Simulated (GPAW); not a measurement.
# Core-hole calculation of the Be K edge in Be (Im-3m), part 2 of 3

Aim: the near-edge shape at the Be K edge of Be (Im-3m), and what the core hole does to it.

GPAW 26.7.0; X-ray absorption from dipole matrix elements to empty bands, plane-wave PAW LDA.

So far. Step 2 (The field without a hole): The mesh shows no gap, so the system is treated as a metal and the core electron is put at the Fermi level (neutral cell). Step 3 (Spectrum without a core hole, Be atom 1): Main maxima below 24 eV (height): 1.4 eV (0.71), 4.9 eV (0.88), 6.4 eV (0.92), 11.7 eV (1.36) and 15.6 eV (1.80). A K edge sees empty p states on the absorber.

This is not the structure that Be takes at ambient pressure and room temperature (hexagonal, No. 194); it is a model or a phase of other conditions.

**5. Spectrum with XCH, Be atom 1**

The holes are 6.5 Å apart. In GPAW the data set carries the hole's charge, so charge=0 means a charged cell and charge=-1 a neutral one. The excited electron is kept in the cell, where it fills the lowest empty states and screens the hole. After the field has converged, empty bands are computed with the density fixed and the dipole matrix elements are summed.

The input, xas.py:

```python
import numpy as np
from ase import Atoms
from ase.parallel import parprint, paropen
from gpaw import GPAW, PW, FermiDirac, Mixer, MixerDif, setup_paths
from gpaw.test import gen
setup_paths.insert(0, '.')
gen('Be', name='fch1s', xcname='LDA', corehole=(1, 0, 1), write_xml=True)
from gpaw.mpi import world
world.barrier()

atoms = Atoms('Be27',
    cell=[[-3.75936285, 3.75936285, 3.75936285],
     [3.75936285, -3.75936285, 3.75936285],
     [3.75936285, 3.75936285, -3.75936285]],
    scaled_positions=[[0, 0, 0],
     [0, 0, 0.33333333],
     [0, 0.33333333, 0],
     [0.33333333, 0, 0],
     [0, 0, 0.66666667],
     [0, 0.33333333, 0.33333333],
     [0, 0.66666667, 0],
     [0.33333333, 0, 0.33333333],
     [0.33333333, 0.33333333, 0],
     [0.66666667, 0, 0],
     [0, 0.33333333, 0.66666667],
     [0, 0.66666667, 0.33333333],
     [0.33333333, 0, 0.66666667],
     [0.33333333, 0.33333333, 0.33333333],
     [0.33333333, 0.66666667, 0],
     [0.66666667, 0, 0.33333333],
     [0.66666667, 0.33333333, 0],
     [0, 0.66666667, 0.66666667],
     [0.33333333, 0.33333333, 0.66666667],
     [0.33333333, 0.66666667, 0.33333333],
     [0.66666667, 0, 0.66666667],
     [0.66666667, 0.33333333, 0.33333333],
     [0.66666667, 0.66666667, 0],
     [0.33333333, 0.66666667, 0.66666667],
     [0.66666667, 0.33333333, 0.66666667],
     [0.66666667, 0.66666667, 0.33333333],
     [0.66666667, 0.66666667, 0.66666667]],
    pbc=True)
atoms.calc = calc = GPAW(legacy_gpaw=True, mode=PW(430), xc='LDA', setups={0: 'fch1s'},
    kpts={'size': (5, 5, 5), 'gamma': True}, occupations=FermiDirac(0.1),
    charge=-1, mixer=Mixer(0.1, 5, 50), maxiter=150,
    convergence={'density': 0.0001}, txt='scf.txt')
energy = atoms.get_potential_energy() + calc.get_reference_energy()
ef = calc.get_fermi_level()
out = dict(energy=energy, fermi=ef, forces=atoms.get_forces().tolist())
parprint(f'all-electron energy {energy:.4f} eV, Fermi level {ef:.4f} eV')
ev = np.array([[calc.get_eigenvalues(k, s) for k in range(len(calc.get_ibz_k_points()))] for s in range(calc.get_number_of_spins())])
out['homo'], out['lumo'], out['counts'] = ev[ev < ef].max(), ev[ev > ef].min(), sorted(set((ev < ef).sum((0, 2)).tolist()))
out['filled'] = (ev[:, 0] < ef).sum(1).tolist()

from ase.units import Ha
from gpaw.xas import dipole_matrix_elements
nb = int(calc.get_number_of_electrons() / 2) + 129
top, nb = nb, nb + 8 + nb // 12
nscf = calc.fixed_density(kpts={'size': (6, 6, 6), 'gamma': True}, nbands=nb,
    convergence={'bands': top, 'eigenstates': 1e-5}, maxiter=60, txt='nscf.txt')
cell = atoms.cell.array
ops = [cell.T @ U.T @ np.linalg.inv(cell.T) for U in nscf.wfs.kd.symmetry.op_scc]
E = np.arange(-6, 34, 0.1)
fwhm = np.interp(E, [4, 25], [0.9, 3.5])
Y, X, zero, highest = 0, 0, 1e9, 1e9
for spin in range(nscf.get_number_of_spins()):
    wfs = nscf.wfs
    A = dipole_matrix_elements(wfs.setups[0])
    eps = np.zeros((wfs.kd.nibzkpts, nb))
    d = np.zeros((3, A.shape[1], wfs.kd.nibzkpts, nb), complex)
    for kpt in wfs.kpt_u:
        if kpt.s == spin and 0 in kpt.P_ani:
            eps[kpt.k] = kpt.eps_n * Ha
            d[:, :, kpt.k] = (kpt.weight * wfs.nspins / 2) ** 0.5 * np.inner(A, kpt.P_ani[0])
    world.sum(eps)
    world.sum(d)
    T = np.einsum('amkn,bmkn->abkn', d, d.conj()).real
    T = sum(np.einsum('ai,ijkn,bj->abkn', R, T, R) for R in ops) / len(ops)
    empty = eps > ef
    zero, highest = min(zero, eps[empty].min()), min(highest, eps[:, top - 1].min())
    lines = [(eps, T, empty)] if spin == 0 else lines + [(eps, T, empty)]
for eps, T, empty in lines:
    f = np.einsum('aakn->akn', T).reshape(3, -1)
    x = eps.ravel() - zero
    w = np.interp(x, E, fwhm) / 2.35482
    g = np.exp(-0.5 * ((E[:, None] - x) / w) ** 2) / (w * (2 * np.pi) ** 0.5)
    Y = Y + (f * empty.ravel()) @ g.T
    X = X + (f * ~empty.ravel()) @ g.T
out.update(E=E.round(2).tolist(), xas=Y.tolist(), xes=X.tolist(), zero=zero, valid=highest - zero, nk=len(eps), nb=nb)
for i in range(0, len(E), 10):
    parprint(f'{E[i]:7.2f}', *(f'{v:10.3e}' for v in Y[:, i]))
import json
with paropen('out.json', 'w') as f:
    json.dump(out, f)
```

Command:

```
$ OMP_NUM_THREADS=1 mpirun -n 4 gpaw python xas.py
```

Numbers of over 12 decimals in the logs are rounded to 6 here.

Output:

```text
Input parameters:
  charge: -1
  convergence: {density: 0.0001}
  kpts: {gamma: True,
         size: (5, 5, 5)}
  maxiter: 150
  mixer: {backend: pulay,
          beta: 0.1,
          method: separate,
          nmaxold: 5,
          weight: 50}
  mode: {ecut: 430.0,
         name: pw}
  occupations: {fixmagmom: False,
                name: fermi-dirac,
                width: 0.1}
  setups: {0: fch1s}

Initialize ...

[... PAW data sets ...]

Reference energy: -10489.357270  # eV

Spin-paired calculation

[... convergence settings ...]
Symmetries present (total): 48
  [... symmetry matrices ...]

125 k-points: 5 x 5 x 5 Monkhorst-Pack grid
10 k-points in the irreducible part of the Brillouin zone
       k-points in crystal coordinates                weights
   0:     0.00000000    0.00000000    0.00000000          1/125
   1:     0.20000000    0.00000000    0.00000000         12/125
   2:     0.20000000    0.20000000   -0.20000000          6/125
   3:     0.40000000    0.00000000   -0.20000000         24/125
   4:     0.40000000    0.00000000    0.00000000         12/125
   5:     0.40000000    0.20000000   -0.20000000         24/125
   6:     0.40000000    0.20000000    0.20000000          8/125
   7:     0.40000000    0.40000000   -0.40000000          6/125
   8:     0.40000000    0.40000000    0.20000000         24/125
   9:     0.40000000    0.40000000    0.40000000          8/125

Wave functions: Plane wave expansion
  Cutoff energy: 430.000 eV
  Number of coefficients (min, max): 4213, 4321
  Pulay-stress correction: 0.000000 eV/Ang^3 (de/decut=0.000000)
  Using FFTW library
  Wavefunction extrapolation:
    Improved wavefunction reuse through dual PAW basis

Occupation numbers: Fermi-Dirac:
  width: 0.1000  # eV

Eigensolver
   Davidson(niter=2)

Densities:
  Coarse grid: 32*32*32 grid
  Fine grid: 64*64*64 grid
  Total Charge: 0.000000

Density mixing:
  Method: separate
  Backend: pulay
  Linear mixing parameter: 0.1
  old densities: 5
  Width of damping distribution: 1.1
  Damping of long wavelength oscillations: 50

[... Hamiltonian set-up ...]
Number of atoms: 27
Number of atomic orbitals: 108
Number of bands in calculation: 37
Number of valence electrons: 55
Bands to converge: occupied

... initialized

Initializing position-dependent things.

Density initialized from atomic densities
Creating initial wave functions:
  37 bands from LCAO basis set

            Be Be Be
          Be    Be    Be
              Be Be Be
               Be Be Be
            Be  BeBBe Be Be
                 Be Be Be
               Be    Be    Be
                  Be  Be Be

Atomic positions and initial magnetic moments

Positions:
   0 Be     0.000000    0.000000    0.000000    ( 0.0000,  0.0000,  0.0000)
   1 Be     1.253121    1.253121   -1.253121    ( 0.0000,  0.0000,  0.0000)
   2 Be     1.253121   -1.253121    1.253121    ( 0.0000,  0.0000,  0.0000)
   3 Be    -1.253121    1.253121    1.253121    ( 0.0000,  0.0000,  0.0000)
   4 Be     2.506242    2.506242   -2.506242    ( 0.0000,  0.0000,  0.0000)
   5 Be     2.506242    0.000000   -0.000000    ( 0.0000,  0.0000,  0.0000)
   6 Be     2.506242   -2.506242    2.506242    ( 0.0000,  0.0000,  0.0000)
[...]
24 Be     1.253121    3.759363    1.253121    ( 0.0000,  0.0000,  0.0000)
  25 Be     1.253121    1.253121    3.759363    ( 0.0000,  0.0000,  0.0000)
  26 Be     2.506242    2.506242    2.506242    ( 0.0000,  0.0000,  0.0000)

Unit cell:
           periodic     x           y           z      points  spacing
  1. axis:    yes   -3.759363    3.759363    3.759363    32     0.1661
  2. axis:    yes    3.759363   -3.759363    3.759363    32     0.1661
  3. axis:    yes    3.759363    3.759363   -3.759363    32     0.1661

  Lengths:   6.511407   6.511407   6.511407
  Angles:  109.471221 109.471221 109.471221

Effective grid spacing dv^(1/3) = 0.1865

iter:   1  -127.119595
iter:   2  -123.070030   -1.20  -0.97
iter:   3  -121.647286   -1.13  -1.21
iter:   4  -121.858834   -2.43  -1.67
iter:   5  -121.969611   -2.96  -1.91
iter:   6  -121.984989   -2.70  -2.10
iter:   7  -121.959999c  -3.18  -2.05
iter:   8  -121.960578c  -3.80  -2.94
iter:   9  -121.959902c  -4.31  -2.75
iter:  10  -121.959758c  -6.07  -3.28
iter:  11  -121.959742c  -6.33  -3.69
iter:  12  -121.959771c  -6.34  -3.81
iter:  13  -121.959752c  -6.77  -3.90
iter:  14  -121.959741c  -6.70  -4.45c
iter:  15  -121.959747c  -7.22  -3.97
iter:  16  -121.959751c  -7.59c -4.53c

Converged after 16 iterations.

Dipole moment: (-0.000000, 0.000000, 0.000000) |e|*Ang

Energy contributions relative to reference atoms: (reference = -10489.357270)

Kinetic:        +94.585645
Potential:      -44.408080
External:        +0.000000
XC:            -170.485705
Entropy (-ST):   -0.177222
Local:           -1.563000
SIC:             +0.000000
--------------------------
Free energy:   -122.048362
Extrapolated:  -121.959751

Showing only first 2 kpts
 Kpt  Band  Eigenvalues  Occupancy
  0    25      6.90080    2.00000
  0    26      6.90080    2.00000
  0    27      6.91338    2.00000
  0    28      6.91338    2.00000

  1    25      5.92162    2.00000
  1    26      6.08381    2.00000
  1    27      7.72913    1.99099
[...]
Fermi level: 8.26893

No gap
No difference between direct/indirect transitions

Forces in eV/Ang:
  0 Be    0.00000    0.00000   -0.00000
  1 Be   -0.31500   -0.31500    0.31500
  2 Be   -0.31500    0.31500   -0.31500
  3 Be    0.31500   -0.31500   -0.31500
  4 Be    0.31500    0.31500   -0.31500
  5 Be    0.13875   -0.00000   -0.00000
  6 Be    0.31500   -0.31500    0.31500
[...]
24 Be   -0.01678   -0.00000   -0.01678
 25 Be   -0.01678   -0.01678   -0.00000
 26 Be    0.31500    0.31500    0.31500
Scalar-relativistic atomic LDA calculation for Be (Beryllium, Z=4)
Core hole in 1s state (1s occupation: 1.0)
300 radial gridpoints.
|------------------------------------------------|
|------------------------------------------------|
[... the atom generator's iteration count ...]

Energy contributions:
-------------------------
Kinetic:       +9.701966
XC:            -1.472815
Potential:    -18.021290
-------------------------
Total:         -9.792139

state      eigenvalue         ekin         rmax
-----------------------------------------------
1s^1.0 :    -5.492520     7.494738        0.256
2s^2.0 :    -0.657310     1.103614        1.598
2p^0.0 :    -0.520184     1.009887        1.393
-----------------------------------------------
(units: Bohr and Hartree)

Generating PAW setup
Kinetic energy of the core from tauc = 7.496378
Cutoffs:
rc(s)=1.500
rc(p)=1.500
rc(d)=1.500
rc(vbar)=1.350
rc(comp)=1.500
rc(nct)=1.500

Kinetic energy of the core states: 7.494738
Charge: 1.0
Core electrons: 1.0
Valence electrons: 2.0
Pseudo-core charge: 0.042972
Shape function alpha=4.444
Pseudo-electron charge 2.094167
state    eigenvalue         norm
--------------------------------
2s(2) :    -0.657310     1.025597
*s    :     0.342690
2p(0) :    -0.520184     0.946535
*p    :     0.479816
*d    :     0.000000
--------------------------------

Diagonalizing with gridspacing h=0.050

state   all-electron     PAW
-------------------------------
2s:      -0.657310    -0.657497
2p:      -0.520184    -0.520683
*d:                   -0.085123
*f:                   -0.016603
-------------------------------
all-electron energy -10611.3170 eV, Fermi level 8.2689 eV
[...]
31.00  4.647e-04  4.647e-04  4.647e-04
  32.00  4.269e-04  4.269e-04  4.269e-04
  33.00  3.631e-04  3.631e-04  3.631e-04
```

Wall time 2.3 min (4 MPI ranks of Arm Neoverse V1, shared host); peak memory 0.38 GiB; 9.2 min of CPU time.

The Be K spectrum, Be atom 1, excited-electron core hole (neutral cell) (energy from the lowest empty level; intensity scaled to a mean of 1 over the first 20 eV):

```
E (eV)  intensity
  -2.0       0.00
  -0.5       0.16
   1.0       1.16
   2.5       0.76
   4.0       1.46
   5.5       1.29
   7.0       1.07
   8.5       1.19
  10.0       1.47
  11.5       1.41
  13.0       0.91
  14.5       1.02
  16.0       0.76
  17.5       0.36
  19.0       0.20
  20.5       0.18
  22.0       0.26
  23.5       0.39
  25.0       0.55
```

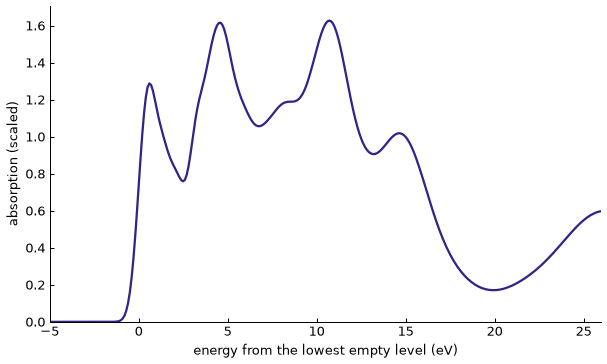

The Be K edge, Be atom 1, excited-electron core hole (neutral cell): main maxima at 0.6, 4.6 and 10.7 eV.

Main maxima below 24 eV (height): 0.6 eV (1.29), 4.6 eV (1.62), 10.7 eV (1.63) and 14.6 eV (1.02). 

The total-energy difference is 115.12 eV. One term is added: -4.44 eV, since the hole is spin-paired here and a spin-polarised one costs that much less in the free atom (computed apart). The photon energy is then 110.68 eV. The tabulated edge of the element is 111.5 eV. The functional leaves an error in such absolute values: in the free atom LDA prices this hole 1.6 eV below PBE (computed apart), and PBE is itself good to a few eV.

**6. Spectrum with FCH, Be atom 1**

The holes are 6.5 Å apart. In GPAW the data set carries the hole's charge, so charge=0 means a charged cell and charge=-1 a neutral one. The excited electron is left out and a uniform background balances the charge. After the field has converged, empty bands are computed with the density fixed and the dipole matrix elements are summed.

Changed against the first core-hole run: core hole to FCH.

Changes to xas.py since step 5:

```diff
@@ -44,3 +44,3 @@
     kpts={'size': (5, 5, 5), 'gamma': True}, occupations=FermiDirac(0.1),
-    charge=-1, mixer=Mixer(0.1, 5, 50), maxiter=150,
+    charge=0, mixer=Mixer(0.1, 5, 50), maxiter=150,
     convergence={'density': 0.0001}, txt='scf.txt')
```

Output:

```text
Input parameters:
  convergence: {density: 0.0001}
  kpts: {gamma: True,
         size: (5, 5, 5)}
  maxiter: 150
  mixer: {backend: pulay,
          beta: 0.1,
          method: separate,
          nmaxold: 5,
          weight: 50}
  mode: {ecut: 430.0,
         name: pw}
  occupations: {fixmagmom: False,
                name: fermi-dirac,
                width: 0.1}
  setups: {0: fch1s}

Initialize ...

[...]
*p    :     0.479816
*d    :     0.000000
--------------------------------

Diagonalizing with gridspacing h=0.050

state   all-electron     PAW
-------------------------------
2s:      -0.657310    -0.657497
2p:      -0.520184    -0.520683
*d:                   -0.085123
*f:                   -0.016603
-------------------------------
all-electron energy -10619.5289 eV, Fermi level 8.0913 eV
[...]
32.00  3.964e-04  3.964e-04  3.964e-04
  33.00  3.023e-04  3.023e-04  3.023e-04
[key lines of the parts left out:]
Converged after 15 iterations.
Dipole moment: (-0.000000, 0.000000, 0.000000) |e|*Ang
Free energy:   -130.234088
Fermi level: 8.09133
```

Run time: 2.4 min. Hardware: 4 MPI ranks; peak memory 0.38 GiB; 9.8 min of CPU time.

```
E (eV)  first run  this run
  -2.0       0.00      0.00
  -1.0       0.01      0.00
   0.0       0.73      0.54
   1.0       1.16      1.27
   2.0       0.84      0.88
   3.0       0.97      0.84
   4.0       1.46      1.37
   5.0       1.51      1.57
   6.0       1.15      1.19
   7.0       1.07      1.05
   8.0       1.17      1.15
   9.0       1.20      1.18
  10.0       1.47      1.39
  11.0       1.59      1.61
  12.0       1.17      1.25
  13.0       0.91      0.92
  14.0       0.97      0.93
  15.0       1.00      0.99
  16.0       0.76      0.81
  17.0       0.47      0.51
  18.0       0.29      0.31
  19.0       0.20      0.21
  20.0       0.17      0.17
  21.0       0.20      0.19
  22.0       0.26      0.24
  23.0       0.34      0.32
  24.0       0.45      0.42
  25.0       0.55      0.53
  26.0       0.60      0.59
```

Against the first run the r.m.s. difference is 6 %. The highest intensity below 16 eV goes from 10.7 eV (1.63) to 10.9 eV (1.61).

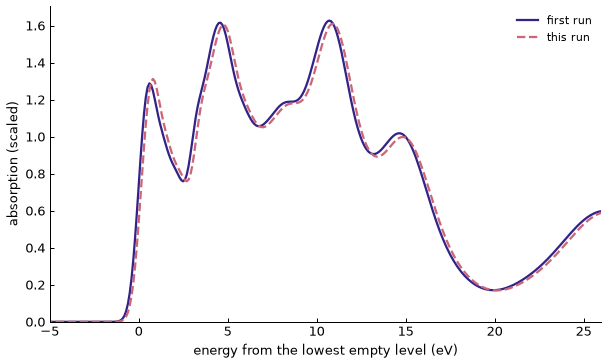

The effect of the change (core hole to FCH).

The photon energy of the zero moves by -0.10 eV.

**7. Spectrum with HCH, Be atom 1**

The holes are 6.5 Å apart. The data set carries half a charge, which charge=0 leaves uncompensated but for the background. Half a hole is Slater's transition state, a compromise that weakens the attraction. After the field has converged, empty bands are computed with the density fixed and the dipole matrix elements are summed.

Changed against the first core-hole run: core hole from full to half.

Changes to xas.py since step 6:

```diff
@@ -6,3 +6,3 @@
 setup_paths.insert(0, '.')
-gen('Be', name='fch1s', xcname='LDA', corehole=(1, 0, 1), write_xml=True)
+gen('Be', name='hch1s', xcname='LDA', corehole=(1, 0, 0.5), write_xml=True)
 from gpaw.mpi import world
@@ -42,3 +42,3 @@
     pbc=True)
-atoms.calc = calc = GPAW(legacy_gpaw=True, mode=PW(430), xc='LDA', setups={0: 'fch1s'},
+atoms.calc = calc = GPAW(legacy_gpaw=True, mode=PW(430), xc='LDA', setups={0: 'hch1s'},
     kpts={'size': (5, 5, 5), 'gamma': True}, occupations=FermiDirac(0.1),
```

Output:

```text
Input parameters:
  convergence: {density: 0.0001}
  kpts: {gamma: True,
         size: (5, 5, 5)}
  maxiter: 150
  mixer: {backend: pulay,
          beta: 0.1,
          method: separate,
          nmaxold: 5,
          weight: 50}
  mode: {ecut: 430.0,
         name: pw}
  occupations: {fixmagmom: False,
                name: fermi-dirac,
                width: 0.1}
  setups: {0: hch1s}

Initialize ...

[...]
*p    :     0.733499
*d    :     0.000000
--------------------------------

Diagonalizing with gridspacing h=0.050

state   all-electron     PAW
-------------------------------
2s:      -0.409670    -0.409791
2p:      -0.266501    -0.266765
*d:                   -0.011631
*f:                    0.030274
-------------------------------
all-electron energy -10676.8782 eV, Fermi level 8.1223 eV
[...]
32.00  4.669e-04  4.669e-04  4.669e-04
  33.00  3.449e-04  3.449e-04  3.449e-04
[key lines of the parts left out:]
Converged after 15 iterations.
Dipole moment: (-0.000000, 0.000000, 0.000000) |e|*Ang
Free energy:   -118.635202
Fermi level: 8.12227
```

Wall time 2.7 min (4 MPI ranks); peak memory 0.38 GiB; 11 min of CPU time.

```
E (eV)  first run  this run
  -2.0       0.00      0.00
  -1.0       0.01      0.00
   0.0       0.73      0.33
   1.0       1.16      0.90
   2.0       0.84      0.78
   3.0       0.97      0.63
   4.0       1.46      0.89
   5.0       1.51      1.16
   6.0       1.15      1.13
   7.0       1.07      1.03
   8.0       1.17      1.02
   9.0       1.20      1.12
  10.0       1.47      1.24
  11.0       1.59      1.50
  12.0       1.17      1.50
  13.0       0.91      1.28
  14.0       0.97      1.23
  15.0       1.00      1.33
  16.0       0.76      1.21
  17.0       0.47      0.83
  18.0       0.29      0.49
  19.0       0.20      0.30
  20.0       0.17      0.21
  21.0       0.20      0.20
  22.0       0.26      0.24
  23.0       0.34      0.30
  24.0       0.45      0.39
  25.0       0.55      0.50
  26.0       0.60      0.58
```

Against the first run the r.m.s. difference is 27 %. The highest intensity below 16 eV goes from 10.7 eV (1.63) to 11.5 eV (1.55).

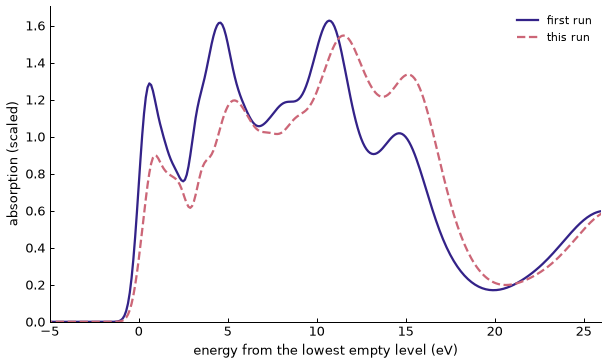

The effect of the change (core hole from full to half).

[end of part 2 of 3]

[Banner, clock and machine lines of the logs are left out without a mark of their own.]

[Logs are printed without paths, hosts, clocks, repeated set-up lines and the standing remarks that a program may print on its own settings, such as how far it seeks lower states.]

[Hosts, paths, dates, database ids (printed as entryN), source tags and the programs' standing remarks are cut or masked in the printed files.]

[Lists of maxima count a maximum above −3 eV only where it reaches 4 % of the highest in the window and stands out from its surroundings by 2 % of it (1.5 % where it reaches 55 %); shoulders and weaker maxima are passed over, and of the rest the first, up to two pre-edge ones and the few strongest are named.]
